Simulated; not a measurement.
# hypothetical TlNiI3: parallel and opposed starts, part 2 of 3

Aim: find out whether hypothetical TlNiI3 carries moments, and which collinear order costs least.

Plane-wave spin-polarised DFT; first run at r²SCAN with U = 1.8 eV on Ni d; each input names its own settings.

So far: Set-up; Coarse relaxation; Relaxation. The relaxed cell has a = 5.568 Å (conventional setting).

## 4. Run 1 (ferro +)

Level of this step: r²SCAN with U = 1.8 eV on Ni d; plane-wave spin-polarised DFT, collinear, default PAW files, self-consistent single point.

The first start has every moment pointing the same way.

Contents of input.yaml:

```yaml
crystal:
  lattice:
    - [5.56831561, 0.0, 0.0]
    - [0.0, 5.56831561, 0.0]
    - [0.0, 0.0, 5.56831561]
  atoms:
    - { symbol: Ni, position: [0.5, 0.5, 0.5], spin: 2.0 }
    - { symbol: Tl, position: [0.0, 0.0, 0.0] }
    - { symbol: I, position: [0.0, 0.5, 0.5] }
    - { symbol: I, position: [0.5, 0.5, 0.0] }
    - { symbol: I, position: [0.5, 0.0, 0.5] }
magnetization:
  spin_polarized: true
kpoints:
  mp_grid: { grid: [4, 4, 4] }
hamiltonian:
  xc: r2scan
  hubbard: { sites: [{ species: Ni, l: d, u_eff: 1.8 }] }
scf:
  occupations: { method: fermi_dirac, width: 0.02 }
checkpoint:
  write: ground.run
  compress: false
  write_wavefunctions: false
  write_every: 100000
```

Command:

```bash
$ dft run input.yaml --threads 2 --pin off --max-ram 5120MiB --backend cpu --events-out ev --progress --plain --runs-dir out
```

Numbers of over 12 decimals in the logs are rounded to 6 here.

The log of the run:

```text
[...]
Crystal: 5 atoms, lattice volume = 172.652 Å³
Basis set: ecut = 500 eV, 4385 PW (Γ), exchange–correlation on 180×180×180 points (64 copies of the dense FFT grid, shifted against one another)
Bands: 51, of which v1, the nominal top of the filled ones, is band 41 counted from 1 (40 counted from 0)
Symmetry: 48 space group operations
[...]
k-points: 10 of 64
[...]
Starting moments: Σ|m| = 2 μB on 1 of 5 sites
[...]
SCF iter   1: F=—  HF=-39891.461740 eV  |F-HF|=—  |Δ(HF+E_count)|=         —  Δρ=1.23e-1 (↑1.58e-2 ↓1.23e-1)  dr2=2.82e1  dr2_τ=8.01e-2  dr2_m=5.34e0  M=0.818 μB ∫|m|=0.839 μB  β_m=0.30  ethr=3.10e-3  ⟨swp⟩=8.3  Hψ=4310  notcnv=0  defer=2
[...]
SCF iter  11: F=—  HF=-39889.156146 eV  |F-HF|=—  |Δ(HF+E_count)|=   4.59e-2  Δρ=6.17e-3 (↑5.74e-3 ↓6.17e-3)  dr2=2.27e-1  dr2_τ=4.03e-4  dr2_m=8.73e-5  M=2.000 μB ∫|m|=2.015 μB  β_m=1.20  ethr=4.54e-5  ⟨swp⟩=3.0  Hψ=1468  notcnv=0  defer=86
[...]
spin-set hold released at iteration 11 (site moments contracting): the magnetisation degrees of freedom join the quasi-Newton model from the next iteration; the mixer history was flushed
SCF iter  12: F=—  HF=-39889.177513 eV  |F-HF|=—  |Δ(HF+E_count)|=   2.14e-2  Δρ=2.89e-3 (↑2.89e-3 ↓1.74e-3)  dr2=5.06e-2  dr2_τ=2.42e-4  dr2_m=7.60e-4  M=2.000 μB ∫|m|=2.013 μB  β_m=1.20  ethr=4.54e-5  ⟨swp⟩=3.0  Hψ=1992  notcnv=0  defer=86  κ⁻¹=1.0e0(r=1)
[...]
SCF iter  25: F=-39889.212869 eV  HF=-39889.212869 eV  |F-HF|=4.35e-8  |Δ(HF+E_count)|=   1.02e-7  Δρ=2.41e-6 (↑2.41e-6 ↓2.38e-6)  dr2=2.37e-8  dr2_τ=3.12e-10  dr2_m=4.35e-10  M=2.000 μB ∫|m|=2.013 μB  ethr=1.22e-10  ⟨swp⟩=1.6  Hψ=2815  notcnv=0
SCF 1 converged in 25 iterations: F = -39889.212869 eV  dr2 = 2.37e-8
[...]
Symmetry: 8 space group operations
k-points: 18 of 64
[...]
SCF iter   4: F=-39889.212868 eV  HF=-39889.212869 eV  |F-HF|=1.17e-7  |Δ(HF+E_count)|=   4.01e-6  Δρ=7.91e-6 (↑3.51e-6 ↓7.91e-6)  dr2=1.04e-7  dr2_τ=3.79e-10  dr2_m=1.13e-8  M=2.000 μB ∫|m|=2.013 μB  ethr=8.37e-8  ⟨swp⟩=1.0  Hψ=3816  notcnv=0
an SCF along what the orbitals of the run's state read of its open shells (or to have them read: on a GPU, or by another smearing), with 40 of the crystal's symmetry operations given up (18 k-points in place of 10), reached no lower state that the run goes on to. This is no proof of a minimum
this state was not tested for a lower state beside it, because the mixer in use, unlike msr1, does not test its closes by its own steps (another_mixer; see scf.mixing.algorithm and scf.lower_state_search)
SCF converged after 25 iterations
Magnetization: 1.9999 μB (42.0000 up, 40.0000 down)
Absolute magnetization: 2.0104 μB (∫|ρ↑−ρ↓|, with the PAW one-centre terms)
[...]
Per-site moments (μB) at R_I (Å): [(1.637389, 1.148465), (-0.00159029, 1.624175), (0.078671, 1.148465), (0.078671, 1.148465), (0.078671, 1.148465)]
Free energy (F): -39889.212869 eV
[...]
Internal energy: -39889.212581 eV  (E = F + TS)
E sigma→0 (E₀):  -39889.212725 eV
Entropy (-TS):   -0.000288 eV (-0.058 meV/atom)
Fermi energy:    6.278135 eV
[...]
Occupation matrices written to <dir>
```

Elapsed: 98 s, on 2 threads of Arm Neoverse V2, shared host; peak memory 1.5 GiB; 3.2 min of CPU time.

Site moment by atom:

| atom | site moment (μB) |
| --- | --- |
| Ni1 | 1.64 |
| Tl2 | 0.00 |
| I3 | 0.08 |
| I4 | 0.08 |
| I5 | 0.08 |

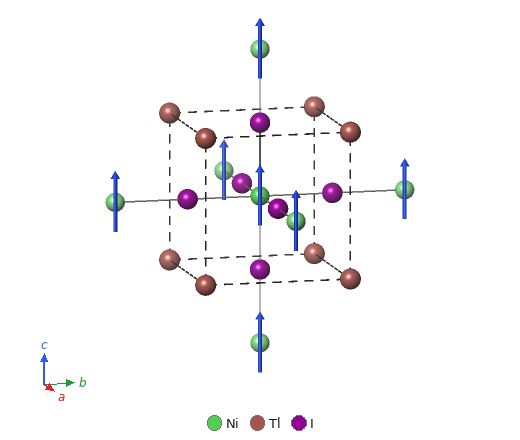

Site moment as arrows, the longest 1.64 μB. Up and down stand for the sign. Arrows give size and sign along the axis of quantisation, drawn up and down the page. Some periodic images of atoms are drawn too.

The run ends ferromagnetic, with moments up to 1.64 μB.

## 5. Run 2 (antiferro q=(0,0,1/2) +−)

Wavevectors q are in fractions of the reciprocal vectors of the first cell as typed.

Now an order with opposed moments, at the same cutoff and smearing.

To compare like with like, the orbital state of the lowest run so far is carried over.

The cell is doubled to 10 atoms to hold this order.

Contents of input.yaml:

```yaml
crystal:
  lattice:
    - [5.56831561, 0.0, 0.0]
    - [0.0, 5.56831561, 0.0]
    - [0.0, 0.0, 11.13663122]
  atoms:
    - { symbol: Ni, position: [0.5, 0.5, 0.25], spin: 2.0 }
    - { symbol: Ni, position: [0.5, 0.5, 0.75], spin: -2.0 }
    - { symbol: Tl, position: [0.0, 0.0, 0.0] }
    - { symbol: Tl, position: [0.0, 0.0, 0.5] }
    - { symbol: I, position: [0.0, 0.5, 0.25] }
    - { symbol: I, position: [0.0, 0.5, 0.75] }
    - { symbol: I, position: [0.5, 0.5, 0.0] }
    - { symbol: I, position: [0.5, 0.5, 0.5] }
    - { symbol: I, position: [0.5, 0.0, 0.25] }
    - { symbol: I, position: [0.5, 0.0, 0.75] }
magnetization:
  spin_polarized: true
kpoints:
  mp_grid: { grid: [4, 4, 2] }
hamiltonian:
  xc: r2scan
  hubbard:
    occupation_matrices:
      a0_more:
        matrix:
          - [0.9962, 0.0, 0.0, 0.0, 0.0]
          - [0.0, 0.998, 0.0, 0.0, 0.0]
          - [0.0, 0.0, 0.998, 0.0, 0.0]
          - [0.0, 0.0, 0.0, 0.9962, 0.0]
          - [0.0, 0.0, 0.0, 0.0, 0.998]
      a0_less:
        matrix:
          - [0.2122, 0.0, 0.0, 0.0, 0.0]
          - [0.0, 0.997, 0.0, 0.0, 0.0]
          - [0.0, 0.0, 0.997, 0.0, 0.0]
          - [0.0, 0.0, 0.0, 0.2122, 0.0]
          - [0.0, 0.0, 0.0, 0.0, 0.997]
    sites:
      - { site: 0, l: d, u_eff: 1.8, starting_ns: [{ spin: up, occupation_matrix: a0_more }, { spin: down, occupation_matrix: a0_less }] }
      - { site: 1, l: d, u_eff: 1.8, starting_ns: [{ spin: up, occupation_matrix: a0_less }, { spin: down, occupation_matrix: a0_more }] }
scf:
  occupations: { method: fermi_dirac, width: 0.02 }
  lower_state_search: "off"
checkpoint:
  write: ground.run
  compress: false
  write_wavefunctions: false
  write_every: 100000
```

The log of the run:

```text
[...]
Crystal: 10 atoms, lattice volume = 345.304 Å³
Basis set: ecut = 500 eV, 8741 PW (Γ), exchange–correlation on 180×180×360 points (64 copies of the dense FFT grid, shifted against one another)
Bands: 101, of which v1, the nominal top of the filled ones, is band 82 counted from 1 (81 counted from 0)
Symmetry: 16 space group operations
[...]
k-points: 12 of 32
[...]
Starting moments: Σ|m| = 4 μB on 2 of 10 sites
Starting magnetic order: antiferromagnet; a translation exchanges its spin sublattices: spin-degenerate at every k-point
[...]
SCF iter   1: F=-79737.894189 eV  HF=-79782.319379 eV  |F-HF|=4.44e1  |Δ(HF+E_count)|=         —  Δρ=8.42e-2 (↑8.42e-2 ↓8.42e-2)  dr2=5.23e1  dr2_τ=1.50e-1  dr2_m=9.82e0  M=0.000 μB ∫|m|=1.210 μB  β_m=0.30  ethr=3.10e-3  ⟨swp⟩=6.4  Hψ=4682  notcnv=0  defer=62
[...]
SCF iter  17: F=-79778.624168 eV  HF=-79778.624168 eV  |F-HF|=1.59e-8  |Δ(HF+E_count)|=   6.56e-8  Δρ=2.24e-6 (↑2.24e-6 ↓2.24e-6)  dr2=4.11e-8  dr2_τ=1.37e-10  dr2_m=2.81e-9  M=0.000 μB ∫|m|=3.747 μB  ethr=6.10e-11  ⟨swp⟩=3.0  Hψ=2403  notcnv=0
SCF 1 converged in 17 iterations: F = -79778.624168 eV  dr2 = 4.11e-8
[...]
SCF converged after 17 iterations
Magnetization: 0.0000 μB (82.0000 up, 82.0000 down)
Absolute magnetization: 3.7388 μB (∫|ρ↑−ρ↓|, with the PAW one-centre terms)
[...]
Per-site moments (μB) at R_I (Å): [(1.549743, 1.148465), (-1.549743, 1.148465), (-2.585392341340577e-16, 1.624175), (2.584572171634112e-16, 1.624175), (0.057114, 1.148465), (-0.057114, 1.148465), (-8.489839760198451e-16, 1.148465), (6.719265876792244e-16, 1.148465), (0.057114, 1.148465), (-0.057114, 1.148465)]
Free energy (F): -79778.624168 eV
[...]
Internal energy: -79778.624092 eV  (E = F + TS)
E sigma→0 (E₀):  -79778.624130 eV
Entropy (-TS):   -0.000076 eV (-0.008 meV/atom)
Fermi energy:    6.293792 eV
[...]
--- Specified on-site occupations, and those of the state reported ---
  electrons in the specified blocks: 16.8036 specified, 16.8931 found
  site 0 (l=d) ↓: largest change of an orbital's occupation 0.0699; electrons 3.4154 specified, 3.4649 found; spectral distance 0.0724
  site 1 (l=d) ↑: largest change of an orbital's occupation 0.0699; electrons 3.4154 specified, 3.4649 found; spectral distance 0.0724
[...]
Occupation matrices written to <dir>
```

Run time: 54 s. Hardware: 2 threads; peak memory 2.1 GiB.

Site moment by atom:

| atom | site moment (μB) |
| --- | --- |
| Ni1 | 1.55 |
| Ni2 | -1.55 |
| Tl3 | 0.00 |
| Tl4 | 0.00 |
| I5 | 0.06 |
| I6 | -0.06 |
| I7 | 0.00 |
| I8 | 0.00 |
| I9 | 0.06 |
| I10 | -0.06 |

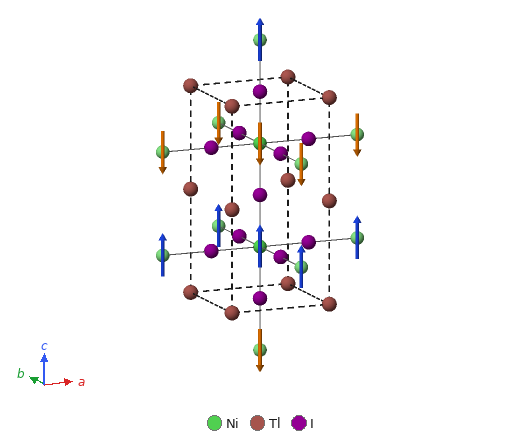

Site moment as arrows, the longest 1.55 μB. Up and down stand for the sign. Arrows give size and sign along the axis of quantisation, drawn up and down the page. The two directions have two colours. Some periodic images of atoms are drawn too.

The run ends antiferromagnetic, with moments up to 1.55 μB, 19.8 meV an atom below the first run in free energy.

## 6. Run 3 (antiferro q=(1/2,1/2,1/2) +−)

The density is converged from the given moments; the state reached depends on that start.

The shells start from the occupation matrices of the lowest run so far, in the hope that the orders share one orbital state.

This order needs a doubled cell of 10 atoms.

This run holds the same structure in another cell (a 5.568 → 11.137 Å, b 5.568 → 7.875 Å, c 11.137 → 7.875 Å, α 90.0 → 60.0°, β 90.0 → 45.0°, γ 90.0 → 45.0°).

Contents of input.yaml:

```yaml
crystal:
  lattice:
    - [11.13663122, 0.0, 0.0]
    - [5.56831561, 5.56831561, 0.0]
    - [5.56831561, 0.0, 5.56831561]
  atoms:
    - { symbol: Ni, position: [0.75, 0.5, 0.5], spin: 2.0 }
    - { symbol: Ni, position: [0.25, 0.5, 0.5], spin: -2.0 }
    - { symbol: Tl, position: [0.0, 0.0, 0.0] }
    - { symbol: Tl, position: [0.5, 0.0, 0.0] }
    - { symbol: I, position: [0.5, 0.5, 0.5] }
    - { symbol: I, position: [0.0, 0.5, 0.5] }
    - { symbol: I, position: [0.0, 0.5, 0.0] }
    - { symbol: I, position: [0.5, 0.5, 0.0] }
    - { symbol: I, position: [0.0, 0.0, 0.5] }
    - { symbol: I, position: [0.5, 0.0, 0.5] }
magnetization:
  spin_polarized: true
kpoints:
  mp_grid: { grid: [2, 4, 4] }
hamiltonian:
  xc: r2scan
  hubbard:
    occupation_matrices:
      a0_more:
        matrix:
          - [0.9918, 0.0, 0.0, 0.0, 0.0]
          - [0.0, 0.998, 0.0, 0.0, 0.0]
          - [0.0, 0.0, 0.998, 0.0, 0.0]
          - [0.0, 0.0, 0.0, 0.9954, 0.0]
          - [0.0, 0.0, 0.0, 0.0, 0.998]
      a0_less:
        matrix:
          - [0.2821, 0.0, 0.0, 0.0, 0.0]
          - [0.0, 0.9964, 0.0, 0.0, 0.0]
          - [0.0, 0.0, 0.9964, 0.0, 0.0]
          - [0.0, 0.0, 0.0, 0.1933, 0.0]
          - [0.0, 0.0, 0.0, 0.0, 0.9967]
    sites:
      - { site: 0, l: d, u_eff: 1.8, starting_ns: [{ spin: up, occupation_matrix: a0_more }, { spin: down, occupation_matrix: a0_less }] }
      - { site: 1, l: d, u_eff: 1.8, starting_ns: [{ spin: up, occupation_matrix: a0_less }, { spin: down, occupation_matrix: a0_more }] }
scf:
  occupations: { method: fermi_dirac, width: 0.02 }
  lower_state_search: "off"
checkpoint:
  write: ground.run
  compress: false
  write_wavefunctions: false
  write_every: 100000
```

The log of the run:

```text
Warning: crystal.symmetry: narrowed to the stabiliser of the occupation matrices — unitary ops 48 → 16, anti-unitary 48 → 16; lowered by the specified shells (site 0, l: d), (site 1, l: d); largest admitted image defect 8.9e-16, smallest excluded 6.7e-2 — at a splitting's scale: the group the occupation matrices' own texture admits
[...]
Crystal: 10 atoms, lattice volume = 345.304 Å³
[...]
Free energy (F): -79778.867445 eV
[...]
Internal energy: -79778.867444 eV  (E = F + TS)
E sigma→0 (E₀):  -79778.867445 eV
Entropy (-TS):   -0.000001 eV (-0.000 meV/atom)
Fermi energy:    6.361979 eV
[...]
--- Specified on-site occupations, and those of the state reported ---
  electrons in the specified blocks: 16.8922 specified, 17.0059 found
[...]
Occupation matrices written to <dir>
[key lines of the parts left out:]
SCF converged after 15 iterations
Magnetization: 0.0000 μB (82.0000 up, 82.0000 down)
```

The job ended after 71 s (2 threads; peak memory 2.5 GiB; 2.3 min of CPU time).

Site moment by atom:

| atom | site moment (μB) |
| --- | --- |
| Ni1 | 1.43 |
| Ni2 | -1.43 |
| Tl3 | 0.00 |
| Tl4 | 0.00 |
| I5 | 0.00 |
| I6 | 0.00 |
| I7 | 0.00 |
| I8 | 0.00 |
| I9 | 0.00 |
| I10 | 0.00 |

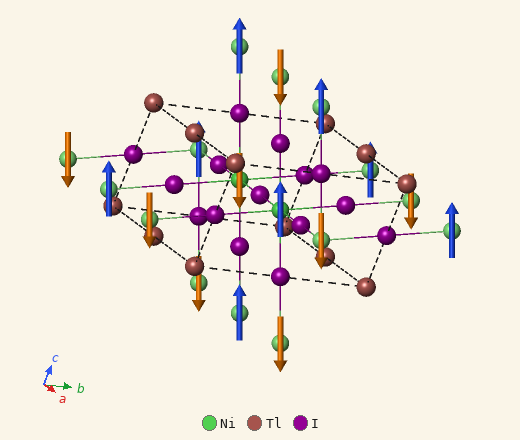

Site moment as arrows, the longest 1.43 μB. Up and down stand for the sign. Arrows give size and sign along the axis of quantisation, drawn up and down the page. The two directions have two colours. Some periodic images of atoms are drawn too.

The run ends antiferromagnetic, with moments up to 1.43 μB, 44.2 meV an atom below the first run in free energy.

## 7. Start 4: antiferro q=(0,1/2,1/2) +−

A self-consistent run from these starting moments shows which magnetic state they lead to.

To compare like with like, the orbital state of the lowest run so far is carried over.

The cell is doubled to 10 atoms to hold this order.

This run holds the same structure in another cell (a 11.137 → 5.568 Å, b 7.875 → 11.137 Å, α 60.0 → 45.0°, β 45.0 → 90.0°, γ 45.0 → 90.0°).

Contents of input.yaml:

```yaml
crystal:
  lattice:
    - [5.56831561, 0.0, 0.0]
    - [0.0, 11.13663122, 0.0]
    - [0.0, 5.56831561, 5.56831561]
  atoms:
    - { symbol: Ni, position: [0.5, 0.0, 0.5], spin: 2.0 }
    - { symbol: Ni, position: [0.5, 0.5, 0.5], spin: -2.0 }
    - { symbol: Tl, position: [0.0, 0.0, 0.0] }
    - { symbol: Tl, position: [0.0, 0.5, 0.0] }
    - { symbol: I, position: [0.0, 0.0, 0.5] }
    - { symbol: I, position: [0.0, 0.5, 0.5] }
    - { symbol: I, position: [0.5, 0.25, 0.0] }
    - { symbol: I, position: [0.5, 0.75, 0.0] }
    - { symbol: I, position: [0.5, 0.75, 0.5] }
    - { symbol: I, position: [0.5, 0.25, 0.5] }
magnetization:
  spin_polarized: true
kpoints:
  mp_grid: { grid: [4, 2, 4] }
hamiltonian:
  xc: r2scan
  hubbard:
    occupation_matrices:
      a0_more:
        matrix:
          - [0.9907, 0.0, 0.0, 0.0, 0.0]
          - [0.0, 0.9979, 0.0, 0.0, 0.0]
          - [0.0, 0.0, 0.9979, 0.0, 0.0]
          - [0.0, 0.0, 0.0, 0.9907, 0.0]
          - [0.0, 0.0, 0.0, 0.0, 0.9979]
      a0_less:
        matrix:
          - [0.2702, 0.0, 0.0, 0.0, 0.0]
          - [0.0, 0.9958, 0.0, 0.0, 0.0]
          - [0.0, 0.0, 0.9958, 0.0, 0.0]
          - [0.0, 0.0, 0.0, 0.2702, 0.0]
          - [0.0, 0.0, 0.0, 0.0, 0.9958]
    sites:
      - { site: 0, l: d, u_eff: 1.8, starting_ns: [{ spin: up, occupation_matrix: a0_more }, { spin: down, occupation_matrix: a0_less }] }
      - { site: 1, l: d, u_eff: 1.8, starting_ns: [{ spin: up, occupation_matrix: a0_less }, { spin: down, occupation_matrix: a0_more }] }
scf:
  occupations: { method: fermi_dirac, width: 0.02 }
  lower_state_search: "off"
checkpoint:
  write: ground.run
  compress: false
  write_wavefunctions: false
  write_every: 100000
```

The log of the run:

```text
[...]
Crystal: 10 atoms, lattice volume = 345.304 Å³
Basis set: ecut = 500 eV, 8773 PW (Γ), exchange–correlation on 180×360×240 points (64 copies of the dense FFT grid, shifted against one another)
Bands: 101, of which v1, the nominal top of the filled ones, is band 82 counted from 1 (81 counted from 0)
Symmetry: 16 space group operations
[...]
k-points: 12 of 32
[...]
Free energy (F): -79778.773090 eV
[...]
Internal energy: -79778.773077 eV  (E = F + TS)
E sigma→0 (E₀):  -79778.773083 eV
Entropy (-TS):   -0.000014 eV (-0.001 meV/atom)
Fermi energy:    6.314115 eV
[...]
--- Specified on-site occupations, and those of the state reported ---
  electrons in the specified blocks: 17.0058 specified, 16.9621 found
[...]
Occupation matrices written to <dir>
[key lines of the parts left out:]
SCF converged after 15 iterations
Magnetization: 0.0000 μB (82.0000 up, 82.0000 down)
```

Run time: 65 s. Hardware: 2 threads; peak memory 2.3 GiB.

The run ends antiferromagnetic, with moments up to 1.48 μB, 34.7 meV an atom below the first run in free energy.

(Continued in part 3 of 3.)

[Logs and program files are shortened in this print: banners, set-up blocks, solver, clock and traceback lines can be left out without a mark of their own.]

[Logs are printed without paths, hosts, clocks, repeated set-up lines and the standing remarks that a program may print on its own settings, such as how far it seeks lower states.]

[Hosts, paths, dates, database ids (printed as entryN), source tags and the programs' standing remarks are cut or masked in the printed files.]

[Where a cell is said to come from a database of computed structures, the database is the Materials Project.]
